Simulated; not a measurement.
## Phonon-limited resistivity of GeRh (Pnma)

Aim: how strongly do electrons couple to phonons in GeRh (Pnma), and what resistivity does that give?

Method: DFT PBEsol, scalar-relativistic, plane waves, PAW; PAW set soft_1.

**Measured values to reproduce.**

“Strong Electron-Phonon Coupling Superconductivity Induced by a Low-lying Phonon in IrGe” (2018, arxiv:1803.07238) reports for RhGe, by low-temperature specific heat fit below 6 K (polycrystalline, solid-state reaction): Sommerfeld coefficient γ (normal-state electronic coefficient, per mol formula unit) 3.55 mJ/(mol K²).

Most raw output is cut from this account.

## 1. Set-up

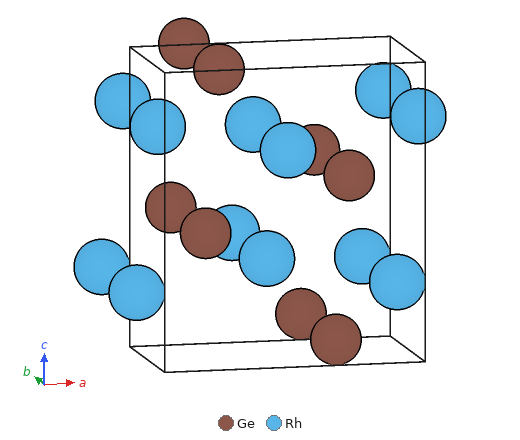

The starting structure, seen slightly off an axis (germanium brown, rhodium blue). 1×2×1 cells are drawn. Some periodic images of atoms are drawn too.

Structure file:

```cif
data_structure
_symmetry_space_group_name_H-M 'P 1'
_symmetry_Int_Tables_number 1
_cell_length_a 5.7000
_cell_length_b 3.2500
_cell_length_c 6.4800
_cell_angle_alpha 90.000
_cell_angle_beta 90.000
_cell_angle_gamma 90.000
_cell_volume 120.04
loop_
_atom_site_label
_atom_site_type_symbol
_atom_site_fract_x
_atom_site_fract_y
_atom_site_fract_z
_atom_site_occupancy
Ge1 Ge 0.80900 0.75000 0.56400 1
Ge2 Ge 0.19100 0.25000 0.43600 1
Ge3 Ge 0.69100 0.25000 0.06400 1
Ge4 Ge 0.30900 0.75000 0.93600 1
Rh5 Rh 0.99300 0.75000 0.20200 1
Rh6 Rh 0.00700 0.25000 0.79800 1
Rh7 Rh 0.50700 0.25000 0.70200 1
Rh8 Rh 0.49300 0.75000 0.29800 1
```

## 2. Relaxation

The structure is brought to rest under this functional.

Contents of input.yaml:

```yaml
crystal:
  lattice:
    - [5.7, 0.0, 0.0]
    - [0.0, 3.25, 0.0]
    - [0.0, 0.0, 6.48]
  atoms:
    - { symbol: Ge, position: [0.809, 0.75, 0.564] }
    - { symbol: Ge, position: [0.191, 0.25, 0.436] }
    - { symbol: Ge, position: [0.691, 0.25, 0.064] }
    - { symbol: Ge, position: [0.309, 0.75, 0.936] }
    - { symbol: Rh, position: [0.993, 0.75, 0.202] }
    - { symbol: Rh, position: [0.007, 0.25, 0.798] }
    - { symbol: Rh, position: [0.507, 0.25, 0.702] }
    - { symbol: Rh, position: [0.493, 0.75, 0.298] }
kpoints:
  mp_grid: { grid: [6, 8, 4] }
hamiltonian:
  xc: pbesol
  pseudopotentials: { kind: paw, paw: { folder: soft_1 }, xc_functional: pbe }
scf:
  occupations: { method: gaussian, width: 0.1 }
output:
  forces: true
  stress: true
  eigenvalues: true
relax:
  adjacent_minimum: "off"
  f_tol: 0.005
  max_steps: 80
  cell: { stress_tol: 0.05 }
```

The run is started by

```console
$ dft run input.yaml --threads 8 --pin off --max-ram 20480MiB --backend cpu --events-out ev --progress --plain --runs-dir out
```

Elapsed: 34 s, on 8 threads of Arm Neoverse V1, shared host; peak memory 0.96 GiB.

Step by step:

| step | energy less that of the first step (eV) | largest force component (eV/Å) | pressure (GPa) | volume (Å³) |
| --- | --- | --- | --- | --- |
| 1 | 0.0000 | 0.1006 | -2.45 | 120.04 |
| 2 | -0.0264 | 0.0334 | 0.82 | 118.28 |
| 3 | -0.0323 | 0.0335 | 0.24 | 118.87 |
| 4 | -0.0329 | 0.0293 | 0.05 | 119.14 |
| 5 | -0.0333 | 0.0186 | 0.04 | 119.13 |
| 6 | -0.0334 | 0.0029 | 0.00 | 119.14 |
| 7* | -0.0329 | 0.0029 | 0.00 | 119.14 |

Relaxation steps marked * repeat the geometry before them on a plane-wave basis chosen anew for their cell, so energy and pressure can jump there.

The run keeps the 8 symmetry operations that it works with, so distortions that break them were not tested.

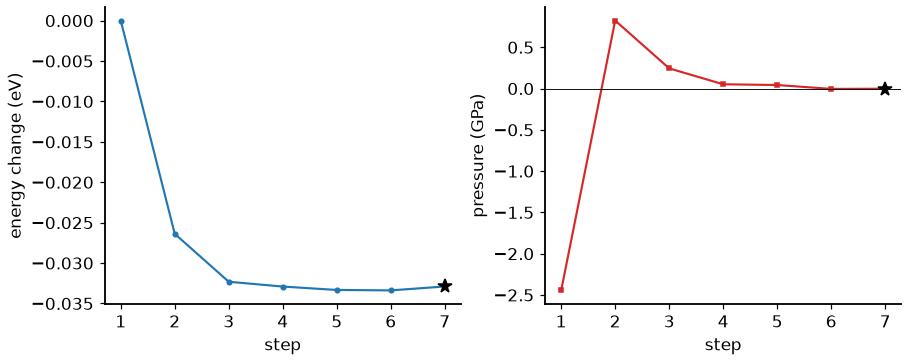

Energy and pressure along the relaxation. Stars mark steps on a basis chosen anew.

| conventional cell, symmetrised | before | after | change |
| --- | --- | --- | --- |
| a (Å) | 5.700 | 5.633 | -1.2 % |
| b (Å) | 3.250 | 3.322 | +2.2 % |
| c (Å) | 6.480 | 6.367 | -1.7 % |
| volume (Å³/atom) | 15.01 | 14.89 | -0.7 % |

The atoms that moved most (Å, as changes of fractional coordinates times the final cell):

| atom | dx | dy | dz | length |
| --- | --- | --- | --- | --- |
| Ge3 | 0.005 | 0.000 | 0.021 | 0.021 |
| Ge2 | 0.005 | 0.000 | -0.021 | 0.021 |
| Ge1 | -0.005 | 0.000 | 0.021 | 0.021 |
| Ge4 | -0.005 | 0.000 | -0.021 | 0.021 |
| Rh7 | -0.006 | 0.000 | 0.000 | 0.006 |
| Rh8 | 0.006 | 0.000 | 0.000 | 0.006 |
| Rh6 | -0.006 | 0.000 | 0.000 | 0.006 |
| Rh5 | 0.006 | 0.000 | 0.000 | 0.006 |

Numbers from this step:

```yaml
pressure: -0.002730 GPa
volume_per_atom: 14.89 Å³/atom
metallic_on_mesh: yes
gap_on_the_k_mesh: 0 eV
```

The largest force is now 0.0029 eV/Å and the largest stress component 0.0098 GPa.

## 3. Relaxing tightly for phonons

Phonons are second derivatives about the minimum, so the remaining forces must be small: the thresholds are tightened.

Contents of input.yaml:

```yaml
crystal:
  lattice:
    - [5.6331411078, 0.0, 0.0]
    - [0.0, 3.321963036, 0.0]
    - [0.0, 0.0, 6.3667598901]
  atoms:
    - { symbol: Ge, position: [0.808123054, 0.75, 0.5672713529] }
    - { symbol: Ge, position: [0.191876946, 0.25, 0.4327286471] }
    - { symbol: Ge, position: [0.691876946, 0.25, 0.0672713529] }
    - { symbol: Ge, position: [0.308123054, 0.75, 0.9327286471] }
    - { symbol: Rh, position: [0.9939960464, 0.75, 0.2019876972] }
    - { symbol: Rh, position: [0.0060039536, 0.25, 0.7980123028] }
    - { symbol: Rh, position: [0.5060039536, 0.25, 0.7019876972] }
    - { symbol: Rh, position: [0.4939960464, 0.75, 0.2980123028] }
kpoints:
  mp_grid: { grid: [6, 8, 4] }
hamiltonian:
  xc: pbesol
  pseudopotentials: { kind: paw, paw: { folder: soft_1 }, xc_functional: pbe }
scf:
  occupations: { method: methfessel_paxton, width: 0.2 }
output:
  forces: true
  stress: true
  eigenvalues: true
relax:
  adjacent_minimum: "off"
  f_tol: 0.001
  max_steps: 60
  cell: { stress_tol: 0.01 }
```

It took 24 s on 8 threads; peak memory 0.96 GiB.

The steps of the relaxation:

| step | energy less that of the first step (eV) | largest force component (eV/Å) | pressure (GPa) | volume (Å³) |
| --- | --- | --- | --- | --- |
| 1 | 0.0000 | 0.0105 | -0.02 | 119.14 |
| 2 | -0.0001 | 0.0030 | -0.01 | 119.16 |
| 3 | -0.0001 | 0.0009 | 0.00 | 119.17 |
| 4 | -0.0001 | 0.0001 | 0.00 | 119.17 |
| 5 | -0.0001 | 0.0001 | 0.00 | 119.17 |

The log counts 1 steps on a newly chosen plane-wave basis, not all of them marked here; energy and pressure can jump at such steps.

| conventional cell, symmetrised | before | after | change |
| --- | --- | --- | --- |
| a (Å) | 5.633 | 5.631 | -0.0 % |
| b (Å) | 3.322 | 3.327 | +0.1 % |
| c (Å) | 6.367 | 6.362 | -0.1 % |
| volume (Å³/atom) | 14.89 | 14.90 | +0.0 % |

This step gave:

```
pressure        : -0.003147 GPa
volume per atom : 14.90 Å³/atom
```

The largest force is now 1.1e-4 eV/Å and the largest stress component 0.0082 GPa, small enough for phonons.

## 4. Resistivity: q 2×2×1, k 4×6×3, scattering 8×8×8

A first run on coarse meshes.

Contents of input.yaml:

```yaml
crystal:
  lattice:
    - [5.6305783911, 0.0, 0.0]
    - [0.0, 3.3265878576, 0.0]
    - [0.0, 0.0, 6.3624894811]
  atoms:
    - { symbol: Ge, position: [0.8080295891, 0.75, 0.5675446783] }
    - { symbol: Ge, position: [0.1919704109, 0.25, 0.4324553217] }
    - { symbol: Ge, position: [0.6919704109, 0.25, 0.0675446783] }
    - { symbol: Ge, position: [0.3080295891, 0.75, 0.9324553217] }
    - { symbol: Rh, position: [0.9939187114, 0.75, 0.2021635344] }
    - { symbol: Rh, position: [0.0060812886, 0.25, 0.7978364656] }
    - { symbol: Rh, position: [0.5060812886, 0.25, 0.7021635344] }
    - { symbol: Rh, position: [0.4939187114, 0.75, 0.2978364656] }
kpoints:
  mp_grid: { grid: [4, 6, 3] }
hamiltonian:
  xc: pbesol
  pseudopotentials: { kind: paw, paw: { folder: soft_1 }, xc_functional: pbe }
scf:
  occupations: { method: methfessel_paxton, width: 0.2 }
output:
  eigenvalues: true
phonons:
  method: dfpt
  qmesh: [2, 2, 1]
  temperatures: { t_max: 1000, t_step: 50 }
  qpath:
    path:
      - [[0.0, 0.0, 0.0], [0.5, 0.0, 0.0], [0.5, 0.5, 0.0], [0.0, 0.5, 0.0], [0.0, 0.0, 0.0], [0.0, 0.0, 0.5], [0.5, 0.0, 0.5], [0.5, 0.5, 0.5], [0.0, 0.5, 0.5], [0.0, 0.0, 0.5]]
      - [[0.5, 0.0, 0.0], [0.5, 0.0, 0.5]]
      - [[0.0, 0.5, 0.0], [0.0, 0.5, 0.5]]
      - [[0.5, 0.5, 0.0], [0.5, 0.5, 0.5]]
    npoints: 10
  electrical_resistivity:
    mesh: [8, 8, 8]
    temperatures: [20.0, 50.0, 80.0, 100.0, 150.0, 200.0, 273.0, 300.0, 400.0, 500.0, 600.0, 800.0]
  superconductivity: { mesh: [8, 8, 8], eliashberg_equations: false }
  electron_occupations: "off"
```

It took 5.2 min on 8 threads; peak memory 2.1 GiB; 37 min of CPU time.

This step gave:

```yaml
zero_point_energy: 0.2564 eV/cell
share_of_imaginary_modes_in_the_plain_interpolation_between_solved_wavevectors: 0
highest_frequency_solved_or_plainly_interpolated: 266.5 cm⁻¹
debye_temperature_second_moment: 339 K
resistivity_at_300_k: 68.74 μΩ cm, mean of the axes
coupling_constant_lambda: 0.5704
density_of_states_at_the_fermi_level: 1.764 states/eV a spin and cell
log_mean_phonon_energy_omega_log: 10.82 meV
transport_coupling_constant_lambda_tr: 0.6287, 0.5869, 0.6563 (xx, yy, zz)
drude_plasma_energy: 2.317, 5.072, 3.394 eV (xx, yy, zz)
resistivity_times_mean_free_path: 35.32, 9.576, 18.31 × 10⁻¹⁶ Ω m² (xx, yy, zz)
second_moment_phonon_energy_omega: 15.12 meV
```

The Eliashberg function α²F has structure finer than the step of the table below, so its rows give means over 2.5 meV, whole bins alone (the curve runs from 0.129 to 32.9 meV). Peaks (meV: height): α²F 5.80: 0.255, 10.96: 0.212, 17.16: 0.177, 18.45: 0.232, 24.64: 0.259, 29.02: 0.179, 30.57: 0.268; α²F tr 5.80: 0.314, 10.96: 0.226, 17.16: 0.181, 18.45: 0.252, 24.64: 0.267, 29.02: 0.176, 30.57: 0.275.

The Eliashberg function α²F by phonon energy; means over each step:

| phonon energy (meV) | α²F | α²F tr |
| --- | --- | --- |
| 2.5 | 7.4e-4 | 5.6e-4 |
| 5.0 | 0.129 | 0.158 |
| 7.5 | 0.171 | 0.185 |
| 10.0 | 0.185 | 0.194 |
| 12.5 | 0.0894 | 0.100 |
| 15.0 | 0.111 | 0.122 |
| 17.5 | 0.146 | 0.156 |
| 20.0 | 0.0932 | 0.0979 |
| 22.5 | 0.111 | 0.109 |
| 25.0 | 0.120 | 0.122 |
| 27.5 | 0.0947 | 0.0954 |
| 30.0 | 0.166 | 0.168 |

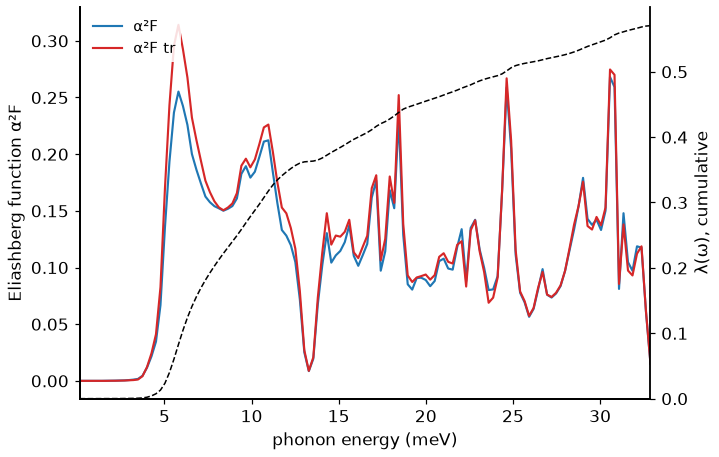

Eliashberg function α²F against phonon energy. The dashed line is the running λ.

By its own test the run is not converged in the mesh. λ = 0.570 and 68.7 μΩ cm at 300 K. The run's own test puts 106 % between its two finest meshes on the component of the resistivity at 300 K that moves most, so it is not converged. By the run's own test λ moves by 26 % between its two finest scattering meshes.

## 5. Electron–phonon run: q 2×2×1, k 4×6×4, scattering 8×12×8

The next rung changes the k mesh of the density and its response; the scattering mesh, which samples the Fermi surface.

input.yaml, as its differences from that of step 4:

```diff
@@ -15,3 +15,3 @@
 kpoints:
-  mp_grid: { grid: [4, 6, 3] }
+  mp_grid: { grid: [4, 6, 4] }
 hamiltonian:
@@ -35,5 +35,4 @@
   electrical_resistivity:
-    mesh: [8, 8, 8]
+    mesh: [8, 12, 8]
     temperatures: [20.0, 50.0, 80.0, 100.0, 150.0, 200.0, 273.0, 300.0, 400.0, 500.0, 600.0, 800.0]
-  superconductivity: { mesh: [8, 8, 8], eliashberg_equations: false }
-  electron_occupations: "off"
+  superconductivity: { mesh: [8, 12, 8] }
```

Run time: 7 min. Hardware: 8 threads; peak memory 2.6 GiB; 52 min of CPU time.

This step gave:

| Quantity | Value |
| --- | --- |
| zero point energy | 0.2575 eV/cell |
| highest frequency, solved or plainly interpolated | 266.6 cm⁻¹ |
| Debye temperature (second moment) | 340 K |
| resistivity at 300 K | 66.06 μΩ cm, mean of the axes |
| coupling constant λ | 0.5953 |
| density of states at the Fermi level | 1.904 states/eV a spin and cell |
| log mean phonon energy ħω_log | 11.39 meV |
| transport coupling constant λ_tr | 0.6368, 0.5957, 0.678 (xx, yy, zz) |
| Drude plasma energy | 2.419, 5.746, 3.424 eV (xx, yy, zz) |
| resistivity times mean free path | 32.38, 7.559, 18.52 × 10⁻¹⁶ Ω m² (xx, yy, zz) |
| second-moment phonon energy ħω₂ | 15.55 meV |

The Eliashberg function α²F has structure finer than the step of the table below, so its rows give means over 2 meV, whole bins alone (the curve runs from 0.129 to 32.9 meV). Peaks (meV: height): α²F 5.8: 0.269, 10.5: 0.225, 17.2: 0.176, 18.7: 0.245, 24.7: 0.276, 29.3: 0.193, 30.9: 0.324; α²F tr 5.8: 0.331, 10.5: 0.220, 17.2: 0.194, 18.7: 0.275, 24.7: 0.280, 29.3: 0.184, 30.9: 0.338.

Eliashberg function α²F against phonon energy; means over each step:

| phonon energy (meV) | α²F | α²F tr |
| --- | --- | --- |
| 2 | 2.4e-4 | 1.3e-4 |
| 4 | 0.00892 | 0.00921 |
| 6 | 0.213 | 0.255 |
| 8 | 0.175 | 0.180 |
| 10 | 0.198 | 0.197 |
| 12 | 0.153 | 0.167 |
| 14 | 0.0841 | 0.0942 |
| 16 | 0.122 | 0.130 |
| 18 | 0.156 | 0.165 |
| 20 | 0.101 | 0.105 |
| 22 | 0.121 | 0.120 |
| 24 | 0.148 | 0.143 |
| 26 | 0.0959 | 0.0959 |
| 28 | 0.114 | 0.116 |
| 30 | 0.189 | 0.186 |

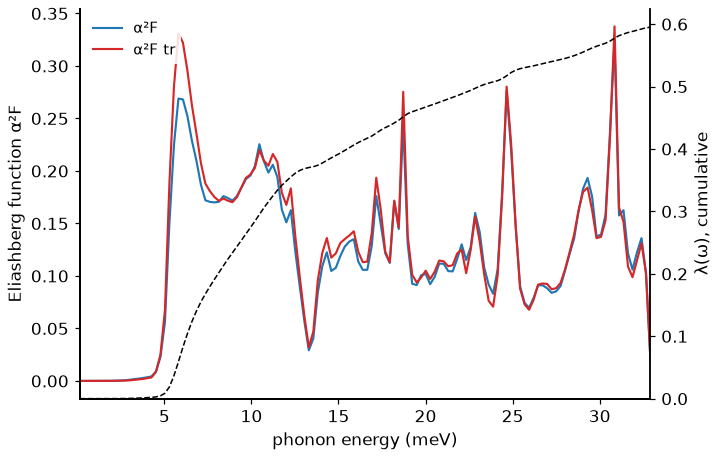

Eliashberg function α²F against phonon energy. The dashed line is the running λ.

By its own test the run is not converged in the mesh. λ = 0.595 and 66.1 μΩ cm at 300 K, against 0.570 and 68.7 in the run with q 2×2×1, k 4×6×3, scattering 8×8×8 (+4.4 % and -3.9 %). The run's own test puts 29 % between its two finest meshes on the component of the resistivity at 300 K that moves most, more than that change. By the run's own test λ moves by 12 % between its two finest scattering meshes.

## 6. Electron–phonon run: scattering mesh 12×16×8

The next rung changes the scattering mesh, which samples the Fermi surface.

input.yaml, as its differences from that of step 5:

```diff
@@ -35,4 +35,4 @@
   electrical_resistivity:
-    mesh: [8, 12, 8]
+    mesh: [12, 16, 8]
     temperatures: [20.0, 50.0, 80.0, 100.0, 150.0, 200.0, 273.0, 300.0, 400.0, 500.0, 600.0, 800.0]
-  superconductivity: { mesh: [8, 12, 8] }
+  superconductivity: { mesh: [12, 16, 8] }
```

Elapsed: 8.9 min, on 8 threads; peak memory 5 GiB.

Numbers from this step:

```yaml
resistivity_at_300_k: 66.94 μΩ cm, mean of the axes
coupling_constant_lambda: 0.6257
density_of_states_at_the_fermi_level: 1.982 states/eV a spin and cell
log_mean_phonon_energy_omega_log: 11.3 meV
transport_coupling_constant_lambda_tr: 0.6351, 0.5992, 0.7026 (xx, yy, zz)
drude_plasma_energy: 2.504, 5.791, 3.305 eV (xx, yy, zz)
resistivity_times_mean_free_path: 30.6, 7.171, 19.82 × 10⁻¹⁶ Ω m² (xx, yy, zz)
second_moment_phonon_energy_omega: 15.50 meV
```

Solved on the 2×2×1 mesh alone; all other wavevectors are interpolated, and an axis with one point has no dispersion of its own. Phonon branches along the path, in cm⁻¹:

| point | branch 1 | branch 2 | branch 3 | branch 4 | branch 21 | branch 22 | branch 23 | branch 24 |
| --- | --- | --- | --- | --- | --- | --- | --- | --- |
| Γ | 0 | 0 | 0 | 89 | 239 | 249 | 260 | 261 |
| X | 85 | 85 | 92 | 92 | 245 | 245 | 252 | 252 |
| S | 54 | 54 | 54 | 54 | 249 | 249 | 249 | 249 |
| Y | 72 | 72 | 91 | 91 | 248 | 248 | 266 | 266 |
| Γ | 0 | 0 | 0 | 89 | 239 | 249 | 260 | 261 |
| Z | 59 | 59 | 76 | 76 | 244 | 244 | 264 | 264 |
| U | 100 | 100 | 103 | 103 | 246 | 246 | 254 | 254 |
| R | 57 | 57 | 57 | 57 | 248 | 248 | 248 | 248 |
| T | 35 | 35 | 83 | 83 | 250 | 250 | 265 | 265 |
| Z | 59 | 59 | 76 | 76 | 244 | 244 | 264 | 264 |
| jump to X | 85 | 85 | 92 | 92 | 245 | 245 | 252 | 252 |
| U | 100 | 100 | 103 | 103 | 246 | 246 | 254 | 254 |
| jump to Y | 72 | 72 | 91 | 91 | 248 | 248 | 266 | 266 |
| T | 35 | 35 | 83 | 83 | 250 | 250 | 265 | 265 |
| jump to S | 54 | 54 | 54 | 54 | 249 | 249 | 249 | 249 |
| R | 57 | 57 | 57 | 57 | 248 | 248 | 248 | 248 |

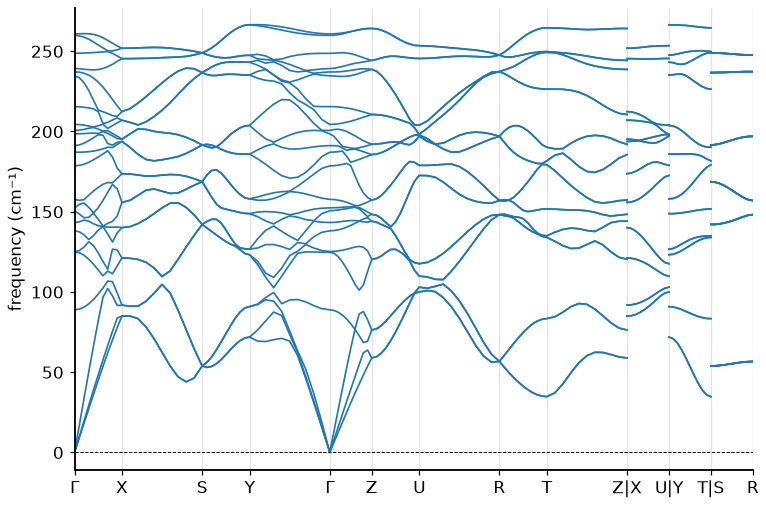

Phonon branches along the path.

By its own test the run is not converged in the mesh. λ = 0.626 and 66.9 μΩ cm at 300 K, against 0.595 and 66.1 in the run with q 2×2×1, k 4×6×4, scattering 8×12×8 (+5.1 % and +1.3 %). The run's own test puts 10 % between its two finest meshes on the component of the resistivity at 300 K that moves most, more than that change. By the run's own test λ moves by 11 % between its two finest scattering meshes.

(Continued in part 2 of 2.)

[Logs are printed without paths, hosts, clocks, repeated set-up lines and the standing remarks that a program may print on its own settings, such as how far it seeks lower states.]

[Hosts, paths, dates, database ids (printed as entryN), source tags and the programs' standing remarks are cut or masked in the printed files.]
